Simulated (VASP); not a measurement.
# Where the states of HfC lie

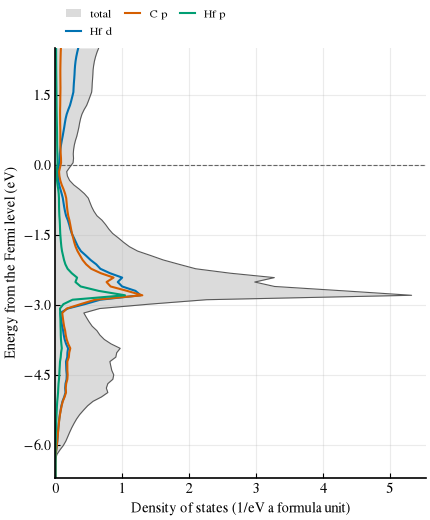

HfC in the cubic space group Fm3̄m; a = 4.604 Å. Calculated in VASP with the PBEsol functional (12 × 12 × 12 k-points). The cell was relaxed with PBEsol. Zero is the Fermi level.

At the Fermi level there are 0.25 states per eV and formula unit. From about −6.2 eV up to zero the filled states follow one another without a break and hold 6 electrons a formula unit. The uppermost eV alone is a mix of C p (35 %) and Hf d (20 %). The run's other 8 electrons a formula unit lie deeper. Shares are parts of the total, and like the curves by orbital they count only what lies inside spheres round the atoms. The run leaves out spin–orbit coupling, which for Hf splits and shifts bands noticeably.

The run (VASP, SCF and DOS, PBEsol, HfC, 2 atoms, k-mesh 12×12×12, cutoff 520 eV) took 13 s on 2 MPI ranks of AMD EPYC 7R43 (Zen 3), shared host.
